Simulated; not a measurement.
# InP (F-43m): relaxations under a series of pressures in Python

How does InP (F-43m) give way under pressure? Aim: relaxations under a series of pressures, for InP (F-43m), run from a script.

The COD entry's cell or inner coordinates are ideal or old and differ from later refinements, so a difference from it is no clean test against experiment.

All numbers are computed with an electronic-structure code through its Python package. Level of theory: DFT LDA, plane waves, PAW.

## Step 1: Starting point

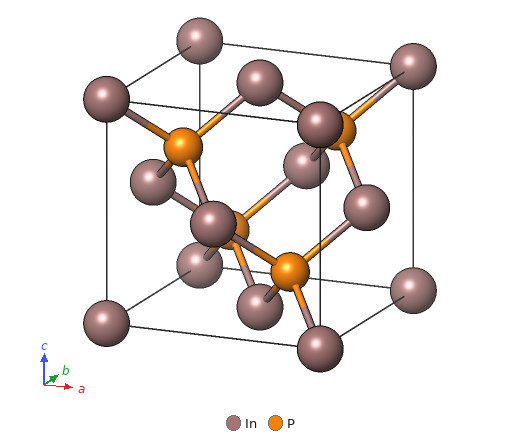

The starting structure, viewed slightly off an axis; indium brown, phosphorus orange. The cell is the conventional one. Atoms on cell faces are repeated.

The script holds or builds the structure itself.

## Step 2: Script

File compress.py:

```python
"""Volume and enthalpy of InP against pressure."""

import warnings

import dft as az
import numpy as np
import pandas as pd

def edges_and_angles(cell):
    cell = np.asarray(cell)
    a, b, c = np.linalg.norm(cell, axis=1)
    cosines = cell[1] @ cell[2] / (b * c), cell[0] @ cell[2] / (a * c), cell[0] @ cell[1] / (a * b)
    return (a, b, c, *np.degrees(np.arccos(cosines)))

warnings.simplefilter("ignore", az.DeckWarning)

inp = (
    az.Lattice.of((0.0, 2.9305, 2.9305), (2.9305, 0.0, 2.9305), (2.9305, 2.9305, 0.0))
    .atom("In", (0.0, 0.0, 0.0))
    .atom("P", (0.25, 0.25, 0.25))
)

base = (
    inp.calculation()
    .kpoints(6)  # sampling of the Brillouin zone
    .occupations("fixed")  # whole-number filling, right only where there is a gap
    .basis(510)  # plane waves up to this kinetic energy
    .functional("LDA")
)

# H = F + PV, with 1 GPa A^3 = 1/160.21766 eV
rows = []
for pressure in [-2, 0, 2, 5, 10]:
    out = base.relax(cell=True, pressure=pressure, force_tolerance=0.02).run(threads=1)
    cell = out.lattice.cell_ang
    n_atoms = len(out.lattice.sites)
    volume = abs(np.linalg.det(cell)) / n_atoms
    enthalpy = out.report["free_energy_ev"] / n_atoms + pressure * volume / 160.21766
    rows.append((pressure, volume, enthalpy, *edges_and_angles(cell)))
    print(f"{pressure} GPa done: {volume:.4f} A^3/atom")

table = pd.DataFrame(rows, columns=["P_GPa", "V_A3_atom", "H_eV_atom", "a", "b", "c", "alpha", "beta", "gamma"])
print(table.round(4).to_string(index=False))
p, v = np.array([row[0] for row in rows], float), np.array([row[1] for row in rows])
print("mean bulk modulus between rows (GPa):", np.round(-np.diff(p) / np.diff(np.log(v)), 1))
```

## Step 3: What the engine is handed

The package turns the script's settings into the engine's input (first run):

```yaml
crystal:
  lattice:
    - [0.0, 2.9305, 2.9305]
    - [2.9305, 0.0, 2.9305]
    - [2.9305, 2.9305, 0.0]
  atoms:
    - { symbol: In, position: [0.0, 0.0, 0.0] }
    - { symbol: P, position: [0.25, 0.25, 0.25] }
basis:
  ecutwfc: 510.0
kpoints:
  mp_grid:
    grid: [6, 6, 6]
hamiltonian:
  xc: lda
scf:
  occupations:
    method: fixed
relax:
  f_tol: 0.02
  cell:
    p_target: -2.0
```

## Step 4: Launch

Command:

```
$ python compress.py
```

Standard output:

```text
-2 GPa done: 25.4756 A^3/atom
0 GPa done: 24.7250 A^3/atom
2 GPa done: 24.0809 A^3/atom
5 GPa done: 23.2682 A^3/atom
10 GPa done: 22.1737 A^3/atom
 P_GPa  V_A3_atom  H_eV_atom      a      b      c  alpha  beta  gamma
    -2    25.4756 -3092.0830 4.1612 4.1612 4.1612   60.0  60.0   60.0
     0    24.7250 -3091.7698 4.1200 4.1200 4.1200   60.0  60.0   60.0
     2    24.0809 -3091.4653 4.0839 4.0839 4.0839   60.0  60.0   60.0
     5    23.2682 -3091.0223 4.0374 4.0374 4.0374   60.0  60.0   60.0
    10    22.1737 -3090.3140 3.9731 3.9731 3.9731   60.0  60.0   60.0
mean bulk modulus between rows (GPa): [ 66.9  75.8  87.4 103.8]
```

It took 41 s on 1 thread of Intel Xeon Platinum 8175M at 2.50GHz (Skylake/Cascade Lake), shared host; peak memory 0.46 GiB.

## Step 5: The engine's runs

One row for each of the 5 runs:

| run | pressure asked (GPa) | energy from run 2 (meV/atom) | final volume (Å³/atom) | pressure (GPa) | gap on the mesh (eV) | SCF cycles in all | CPU time (s) |
| --- | --- | --- | --- | --- | --- | --- | --- |
| 1 | -2 | 4.84 | 25.48 | -2.00 | 0.41 | 21 | 6.9 |
| 2 | 0 | 0.00 | 24.73 | -0.01 | 0.57 | 20 | 6.8 |
| 3 | 2 | 3.91 | 24.08 | 2.00 | 0.72 | 25 | 8.4 |
| 4 | 5 | 21.40 | 23.27 | 4.99 | 0.90 | 26 | 8.4 |
| 5 | 10 | 71.83 | 22.17 | 9.98 | 1.15 | 26 | 8.5 |

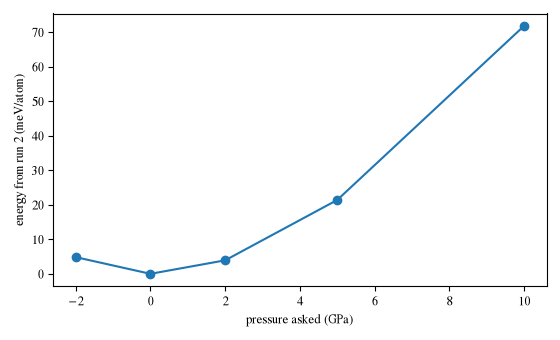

Energy against pressure asked; lines join the points.

## Step 6: Path of the relaxation of run 1

The steps of the relaxation:

| step | E - E(step 1) (eV/cell) | largest force component (eV/Å) | pressure (GPa) | volume (Å³) |
| --- | --- | --- | --- | --- |
| 1 | 0.0000 | 0.0000 | -1.22 | 50.33 |
| 2 | 0.0068 | 0.0000 | -2.05 | 50.99 |
| 3 | 0.0063 | 0.0000 | -2.00 | 50.95 |
| 4 | 0.0062 | 0.0000 | -2.00 | 50.95 |

Step 1 is the start. Step 4 repeats the geometry before it on a plane-wave basis chosen anew for that cell, so its energy need not be comparable with the rows above.

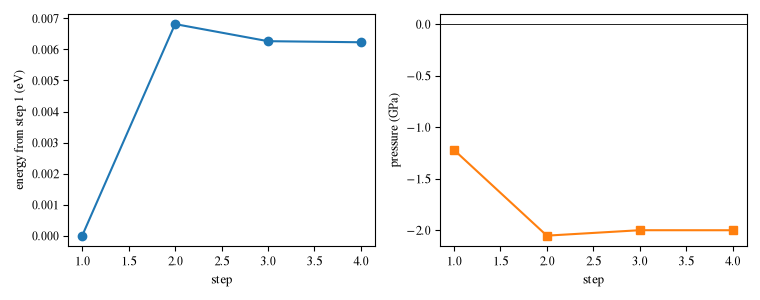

Energy and pressure along the relaxation.

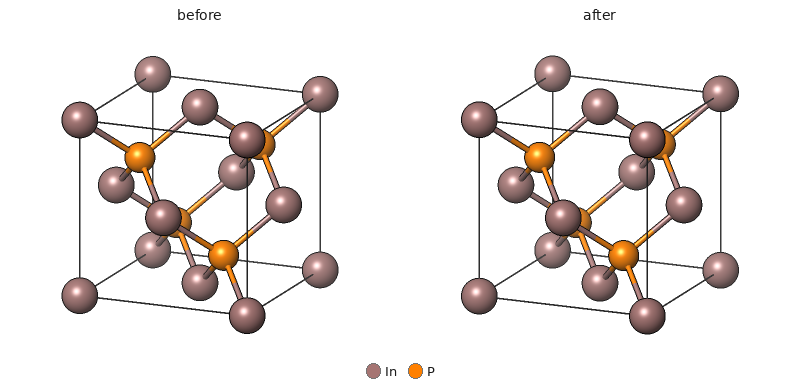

The structure before (left) and after (right) the relaxation, drawn at the same scale. The change is too small to see at this scale.

Lengths and angles in the start's conventional setting:

«Before» is this run's own start.

|  | before | after | change |
| --- | --- | --- | --- |
| a (Å) | 5.861 | 5.885 | +0.4 % |
| b (Å) | 5.861 | 5.885 | +0.4 % |
| c (Å) | 5.861 | 5.885 | +0.4 % |
| volume (Å³/atom) | 25.17 | 25.48 | +1.2 % |
| shortest distance (Å) | 2.538 | 2.548 | +0.4 % |
| space group (0.01 Å) | F-43m | F-43m | same |

Forces and stress were held to the start's 24 operations: a distortion of lower symmetry was not tested.

Under a set pressure the enthalpy E + pV is minimised, so E itself may rise.

## Step 7: How the relaxation of run 5 went

The steps of the relaxation:

| step | energy from step 1 (eV/cell) | largest force component (eV/Å) | pressure (GPa) | volume (Å³) |
| --- | --- | --- | --- | --- |
| 1 | 0.0000 | 0.0000 | -1.22 | 50.33 |
| 2 | 0.2122 | 0.0000 | 12.78 | 43.33 |
| 3 | 0.1272 | 0.0000 | 9.45 | 44.55 |
| 4 | 0.1398 | 0.0000 | 9.98 | 44.35 |
| 5 | 0.1402 | 0.0000 | 9.98 | 44.35 |

Step 1 is the start. Step 5 repeats the geometry before it on a plane-wave basis chosen anew for that cell, so its energy need not be comparable with the rows above.

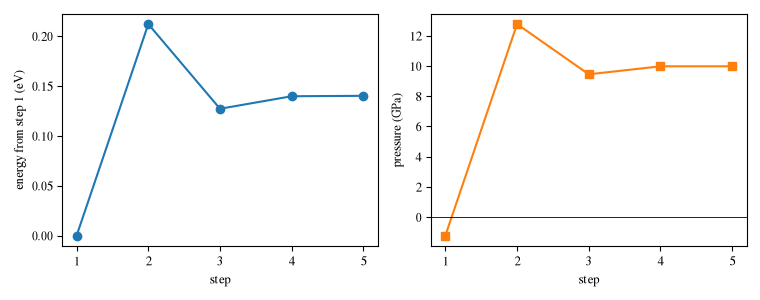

Energy and pressure along the relaxation.

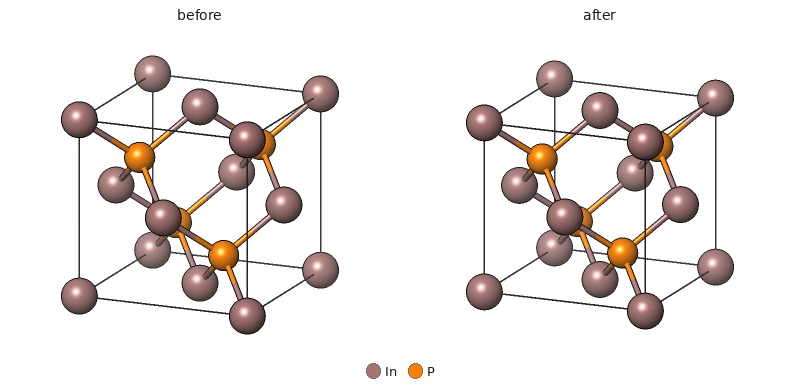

Before and after, at one scale.

Lengths and angles in the start's conventional setting:

«Before» is this run's own start.

|  | before | after | change |
| --- | --- | --- | --- |
| a (Å) | 5.861 | 5.619 | -4.1 % |
| b (Å) | 5.861 | 5.619 | -4.1 % |
| c (Å) | 5.861 | 5.619 | -4.1 % |
| volume (Å³/atom) | 25.17 | 22.17 | -11.9 % |
| shortest distance (Å) | 2.538 | 2.433 | -4.1 % |
| space group (0.01 Å) | F-43m | F-43m | same |

The run keeps the 24 symmetry operations of the start, so it could not have lowered the symmetry.

Under a set pressure the enthalpy E + pV is minimised, so E itself may rise.

## Step 8: Summary of results

| quantity | value |
| --- | --- |
| bulk modulus between neighbouring pressures | 66.9 to 103.8 GPa |
| runs compared | 5 |
| range of energy | 71.83 meV/atom |

The crystal stiffens as it is compressed. The volume falls from 25.48 Å³ an atom at -2 GPa to 22.17 at 10 GPa, by 13.0 %. Between -2 and 0 GPa, -V dP/dV is about 67 GPa, a mean over that step. In run 1, the volume grew by 1.2 % over 2 moves under the -2 GPa asked, and the space group stayed F-43m. In run 5, the volume shrank by 11.9 % over 3 moves under the 10 GPa asked, and the space group stayed F-43m. Reading the output:
- At a fixed pressure a relaxation lowers the enthalpy F + PV, while F alone can rise.
- Edges and angles that the script prints are those of the cell as typed, here a primitive one.
- Of the deposited cell: the entry's cell lengths or inner coordinates differ somewhat from later room-temperature determinations.
- Symmetry holds the cell in this phase, so another phase that may be stable under pressure is not reached.
